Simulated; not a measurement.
# AlNH3 (quartet): from Hartree-Fock to the top rungs at distance Al1–H4 along a hydrogen transfer = 1.702 Å, cc-pVDZ

Aim: climb from Hartree-Fock through coupled cluster and multireference methods for AlNH3 (quartet) at one geometry and basis, and see what each rung misses.

Program: an electronic-structure code, Gaussian basis. Level of theory: cc-pVDZ, core rule «outside noble gas», up to 6 orbitals frozen. These are calculated values, not measurements.

The runs, in order: UHF; CCSD(T) on ROHF; CCSD(T) on UHF; BCCD(T) on ROHF; CISD; CCSDT(Q) on ROHF; CCSDT(Q) on UHF; CASSCF and MRCISD+Q, 5 electrons in 5 orbitals; CASSCF and NEVPT2, 5 electrons in 5 orbitals.

20 further runs of the same task are left out: 9 for a known fault of the program, 11 that didn't finish.

**1. The geometry**

The geometry derives from fragments relaxed apart (PBE0/def2-TZVP) and kept rigid, so it is no stationary point. A hydrogen atom is moved between rigid fragments.

5 atoms, charge 0, spin multiplicity 4.

Atoms are counted from 1 here; the program's logs count them from 0.

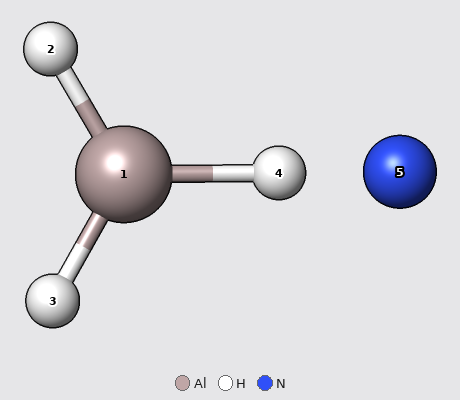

The geometry (aluminium light grey, hydrogen white, nitrogen blue); atoms are numbered from 1 in the order of the file.

In the tables R marks a restricted open-shell determinant and U an unrestricted one; 'pair' is the active space of 5 electrons in 5 orbitals; energies count from the table's Hartree-Fock row.

**2. UHF**

Input file in.yaml:

```yaml
crystal:
  periodic: [false, false, false]
  atoms:
    - {symbol: Al, position_ang: [-0.967266, 0.000000, 0.000000]}
    - {symbol: H, position_ang: [-1.760190, 1.373384, 0.000000]}
    - {symbol: H, position_ang: [-1.760190, -1.373384, 0.000000]}
    - {symbol: H, position_ang: [0.734734, 0.000000, 0.000000]}
    - {symbol: N, position_ang: [2.063734, 0.000000, 0.000000]}
basis:
  gaussian: {orbitals: cc-pVDZ}
magnetization: {spin_polarized: true, initial_magnetization: 3}
hamiltonian: {xc: hf}
output: {orbitals: {seedname: orbitals}}
```

Launch:

```console
$ dft run in.yaml --threads 1 --pin off --events-out ev --progress --plain --max-ram 2393MiB
```

What it wrote:

```text
Functional definition: HF
  name "HF"
  cite "Fock, Z. Phys. 61, 126 (1930) doi:10.1007/BF01340294"
  parent pbe
  exchange = exact_x
  correlation = 0
446 factors; integrals over basis functions are off by at most 1.4e-3 eV
mean field evaluation 1: about -8106.9993 eV, gradient 8.7e0 eV
mean field evaluation 2: about -8107.0279 eV, gradient 8.8e0 eV
mean field evaluation 4: about -8108.0533 eV, gradient 1.3e0 eV
mean field evaluation 8: about -8108.0941 eV, gradient 1.1e-1 eV
mean field -8108.09455647 eV, -297.9669790863 hartree, gradient 1.5e-5 eV, S^2 3.790441; 0 other end points of the search recorded, 0 dependent functions left out
reference -8108.09455647 eV, -297.9669790863 hartree; 13, 10 occupied and 34, 37 virtual orbitals, 446 factors
Total energy: -8108.09455647 eV, -297.9669790863 hartree
```

It took 0.36 s on 1 thread of Arm Neoverse V1, shared host.

From the report: ⟨S²⟩ of the determinant 3.790 (pure quartet: 3.75).

**3. CCSD(T) on ROHF**

in.yaml, as its differences from that of step 2:

```diff
@@ -10,4 +10,4 @@
   gaussian: {orbitals: cc-pVDZ}
-magnetization: {spin_polarized: true, initial_magnetization: 3}
-hamiltonian: {xc: hf}
-output: {orbitals: {seedname: orbitals}}
+magnetization: {spin_polarized: false, initial_magnetization: 3}
+correlation: {method: ccsd_t, electrons: outside_noble_gas}
+output: {forces: true}
```

Launched as before.

What it wrote:

```text
Functional definition: HF
  name "HF"
  cite "Fock, Z. Phys. 61, 126 (1930) doi:10.1007/BF01340294"
  parent pbe
  exchange = exact_x
  correlation = 0
446 factors; integrals over basis functions are off by at most 1.4e-3 eV
mean field evaluation 1: about -8106.4851 eV, gradient 1.0e1 eV
mean field evaluation 2: about -8106.5072 eV, gradient 1.0e1 eV
mean field evaluation 4: about -8107.6188 eV, gradient 2.6e0 eV
mean field evaluation 8: about -8107.7575 eV, gradient 8.4e-1 eV
mean field evaluation 16: about -8107.7801 eV, gradient 1.4e-6 eV
mean field evaluation 32: about -8104.9506 eV, gradient 2.2e-1 eV
mean field evaluation 64: about -8104.9511 eV, gradient 5.6e-4 eV
mean field evaluation 96: about -8107.7801 eV, gradient 3.4e-3 eV
mean field evaluation 128: about -8102.6350 eV, gradient 7.0e-3 eV
mean field -8107.78014994 eV, -297.9554248596 hartree, gradient 1.9e-6 eV, S^2 3.750000; 3 other end points of the search recorded, 0 dependent functions left out
determinant -8107.78014994 eV, -297.9554248596 hartree, with singles and doubles -8113.68073582 eV, -298.1722673910 hartree
determinant -8104.95107693 eV, -297.8514583440 hartree, with singles and doubles -8111.43034997 eV, -298.0895672363 hartree
6 core orbitals not correlated: weight in the atoms' cores, before any rotation towards them, 1.000 or more for the frozen orbitals, at most 0.000 for the correlated occupied ones
reference -8107.78014994 eV, -297.9554248596 hartree; 7, 4 occupied and 34, 37 virtual orbitals, 446 factors
second order -4.59819020 eV of doubles, -0.16040398 eV of singles
cycle   1  -5.90056948 eV  change    1.6e-5 eV  update   8.3e-4
cycle   2  -5.90082281 eV  change   -2.5e-4 eV  update   5.2e-4
cycle   3  -5.90096351 eV  change   -1.4e-4 eV  update   2.7e-4
cycle   4  -5.90102037 eV  change   -5.7e-5 eV  update   9.3e-5
cycle   5  -5.90111387 eV  change   -9.3e-5 eV  update   2.9e-5
cycle   6  -5.90116600 eV  change   -5.2e-5 eV  update   9.9e-6
cycle   7  -5.90117377 eV  change   -7.8e-6 eV  update   3.2e-6
cycle   8  -5.90117146 eV  change    2.3e-6 eV  update   1.3e-6
perturbative correction -0.09876753 eV, -0.0036296398 hartree
the calculation of the forces begins
Total energy: -8113.78008893 eV, -298.1759185506 hartree
Atom 0 at    -0.967266     0.000000     0.000000 Å, force    -0.659638    -0.000000     0.000000 eV/Å
Atom 1 at    -1.760190     1.373384     0.000000 Å, force    -0.100921     0.109183     0.000000 eV/Å
Atom 2 at    -1.760190    -1.373384     0.000000 Å, force    -0.100921    -0.109183    -0.000000 eV/Å
Atom 3 at     0.734734     0.000000     0.000000 Å, force    -0.267125     0.000000     0.000000 eV/Å
Atom 4 at     2.063734     0.000000     0.000000 Å, force     1.128603     0.000000    -0.000000 eV/Å
Dipole moment:    -0.086383     0.000000     0.000000 e Å
```

Wall time 4.7 s (1 thread of Arm Neoverse V1, shared host).

From the report: correlation -5.9999 eV; T1 0.032; largest double amplitude 0.03.

**4. CCSD(T) on UHF**

in.yaml, as its differences from that of step 3:

```diff
@@ -10,3 +10,3 @@
   gaussian: {orbitals: cc-pVDZ}
-magnetization: {spin_polarized: false, initial_magnetization: 3}
+magnetization: {spin_polarized: true, initial_magnetization: 3}
 correlation: {method: ccsd_t, electrons: outside_noble_gas}
```

The command is unchanged.

What it wrote:

```text
Functional definition: HF
  name "HF"
  cite "Fock, Z. Phys. 61, 126 (1930) doi:10.1007/BF01340294"
  parent pbe
  exchange = exact_x
  correlation = 0
446 factors; integrals over basis functions are off by at most 1.4e-3 eV
mean field evaluation 1: about -8106.9993 eV, gradient 8.7e0 eV
mean field evaluation 2: about -8107.0279 eV, gradient 8.8e0 eV
mean field evaluation 4: about -8108.0533 eV, gradient 1.3e0 eV
mean field evaluation 8: about -8108.0941 eV, gradient 1.1e-1 eV
mean field evaluation 16: about -8107.8316 eV, gradient 3.4e0 eV
mean field evaluation 32: about -8105.4550 eV, gradient 5.7e-2 eV
mean field -8108.09455647 eV, -297.9669790863 hartree, gradient 9.4e-6 eV, S^2 3.790441; 1 other end points of the search recorded, 0 dependent functions left out
determinant -8108.09455647 eV, -297.9669790863 hartree, with singles and doubles -8113.68646693 eV, -298.1724780053 hartree
determinant -8105.45522476 eV, -297.8699854351 hartree, with singles and doubles -8111.42650079 eV, -298.0894257816 hartree
6 core orbitals not correlated: weight in the atoms' cores, before any rotation towards them, 1.000 or more for the frozen orbitals, at most 0.000 for the correlated occupied ones
reference -8108.09455647 eV, -297.9669790863 hartree; 7, 4 occupied and 34, 37 virtual orbitals, 446 factors
second order -4.45280210 eV of doubles, -0.00000000 eV of singles
cycle   1  -5.59193464 eV  change   -2.4e-5 eV  update   9.7e-4
cycle   2  -5.59227918 eV  change   -3.4e-4 eV  update   6.5e-4
cycle   3  -5.59251135 eV  change   -2.3e-4 eV  update   3.5e-4
cycle   4  -5.59252731 eV  change   -1.6e-5 eV  update   9.5e-5
cycle   5  -5.59260256 eV  change   -7.5e-5 eV  update   3.1e-5
cycle   6  -5.59266751 eV  change   -6.5e-5 eV  update   1.1e-5
cycle   7  -5.59268175 eV  change   -1.4e-5 eV  update   2.8e-6
cycle   8  -5.59268290 eV  change   -1.1e-6 eV  update   1.1e-6
perturbative correction -0.09447223 eV, -0.0034717903 hartree
the calculation of the forces begins
Total energy: -8113.78171159 eV, -298.1759781821 hartree
Atom 0 at    -0.967266     0.000000     0.000000 Å, force    -0.659167     0.000000    -0.000000 eV/Å
Atom 1 at    -1.760190     1.373384     0.000000 Å, force    -0.101111     0.109019     0.000000 eV/Å
Atom 2 at    -1.760190    -1.373384     0.000000 Å, force    -0.101111    -0.109019    -0.000000 eV/Å
Atom 3 at     0.734734     0.000000     0.000000 Å, force    -0.268006    -0.000000     0.000000 eV/Å
Atom 4 at     2.063734     0.000000     0.000000 Å, force     1.129396    -0.000000     0.000000 eV/Å
Dipole moment:    -0.086199    -0.000000     0.000000 e Å
```

Run time: 4.2 s. Hardware: 1 thread of Arm Neoverse V1, shared host.

From the report: ⟨S²⟩ of the determinant 3.790 (pure quartet: 3.75); correlation -5.6872 eV; T1 0.018; largest double amplitude 0.03.

**5. BCCD(T) on ROHF**

in.yaml, as its differences from that of step 4:

```diff
@@ -10,4 +10,3 @@
   gaussian: {orbitals: cc-pVDZ}
-magnetization: {spin_polarized: true, initial_magnetization: 3}
-correlation: {method: ccsd_t, electrons: outside_noble_gas}
-output: {forces: true}
+magnetization: {spin_polarized: false, initial_magnetization: 3}
+correlation: {method: bccd_t, electrons: outside_noble_gas}
```

Launched as before.

What it wrote:

```text
Functional definition: HF
  name "HF"
  cite "Fock, Z. Phys. 61, 126 (1930) doi:10.1007/BF01340294"
  parent pbe
  exchange = exact_x
  correlation = 0
446 factors; integrals over basis functions are off by at most 1.4e-3 eV
mean field evaluation 1: about -8106.4851 eV, gradient 1.0e1 eV
mean field evaluation 2: about -8106.5072 eV, gradient 1.0e1 eV
mean field evaluation 4: about -8107.6188 eV, gradient 2.6e0 eV
mean field evaluation 8: about -8107.7575 eV, gradient 8.4e-1 eV
mean field evaluation 16: about -8107.7801 eV, gradient 1.4e-6 eV
mean field evaluation 32: about -8104.9506 eV, gradient 2.2e-1 eV
mean field evaluation 64: about -8104.9511 eV, gradient 5.6e-4 eV
mean field evaluation 96: about -8107.7801 eV, gradient 3.4e-3 eV
mean field evaluation 128: about -8102.6350 eV, gradient 7.0e-3 eV
mean field -8107.78014994 eV, -297.9554248596 hartree, gradient 1.9e-6 eV, S^2 3.750000; 3 other end points of the search recorded, 0 dependent functions left out
determinant -8107.78014994 eV, -297.9554248596 hartree, with singles and doubles -8113.68073582 eV, -298.1722673910 hartree
determinant -8104.95107693 eV, -297.8514583440 hartree, with singles and doubles -8111.43034997 eV, -298.0895672363 hartree
6 core orbitals not correlated: weight in the atoms' cores, before any rotation towards them, 1.000 or more for the frozen orbitals, at most 0.000 for the correlated occupied ones
reference -8107.78014994 eV, -297.9554248596 hartree; 7, 4 occupied and 34, 37 virtual orbitals, 446 factors
second order -4.59819020 eV of doubles, -0.16040398 eV of singles
cycle   1  -5.90509880 eV  change   -4.5e-3 eV  update   7.6e-3
cycle   2  -5.90097626 eV  change    4.1e-3 eV  update   3.5e-3
cycle   3  -5.89811024 eV  change    2.9e-3 eV  update   2.0e-3
cycle   4  -5.89844406 eV  change   -3.3e-4 eV  update   8.1e-4
cycle   5  -5.89894055 eV  change   -5.0e-4 eV  update   2.9e-4
cycle   6  -5.89900692 eV  change   -6.6e-5 eV  update   1.2e-4
cycle   7  -5.89903450 eV  change   -2.8e-5 eV  update   4.5e-5
cycle   8  -5.89904873 eV  change   -1.4e-5 eV  update   1.4e-5
cycle   9  -5.89904902 eV  change   -2.9e-7 eV  update   5.2e-6
perturbative correction -0.10151745 eV, -0.0037306975 hartree
Total energy: -8113.78071641 eV, -298.1759416101 hartree
```

Run time: 2.5 s. Hardware: 1 thread of Arm Neoverse V1, shared host.

From the report: correlation -6.0006 eV; largest double amplitude 0.03.

**6. CISD**

in.yaml, as its differences from that of step 5:

```diff
@@ -11,2 +11,2 @@
 magnetization: {spin_polarized: false, initial_magnetization: 3}
-correlation: {method: bccd_t, electrons: outside_noble_gas}
+correlation: {active_space: {ras: {orbitals: [4, 3, 34], electrons: 11, max_holes: 2, max_particles: 2}, fixed_orbitals: true}}
```

Same command.

What it wrote:

```text
Functional definition: HF
  name "HF"
  cite "Fock, Z. Phys. 61, 126 (1930) doi:10.1007/BF01340294"
  parent pbe
  exchange = exact_x
  correlation = 0
446 factors; integrals over basis functions are off by at most 1.4e-3 eV
mean field evaluation 1: about -8106.4851 eV, gradient 1.0e1 eV
mean field evaluation 2: about -8106.5072 eV, gradient 1.0e1 eV
mean field evaluation 4: about -8107.6188 eV, gradient 2.6e0 eV
mean field evaluation 8: about -8107.7575 eV, gradient 8.4e-1 eV
mean field evaluation 16: about -8107.7801 eV, gradient 1.4e-6 eV
mean field evaluation 32: about -8107.3013 eV, gradient 6.7e0 eV
mean field -8107.78014994 eV, -297.9554248596 hartree, gradient 1.9e-6 eV, S^2 3.750000; 3 other end points of the search recorded, 0 dependent functions left out
reference -8107.78014994 eV, -297.9554248596 hartree; 13, 10 occupied and 34, 37 virtual orbitals, 446 factors
state -8113.29006283 eV, -298.1579104234 hartree
Total energy: -8113.29006283 eV, -298.1579104234 hartree
```

Wall time 15 s (1 thread of Arm Neoverse V1, shared host).

From the report: 63,968 determinants.

[end of part 1 of 2]
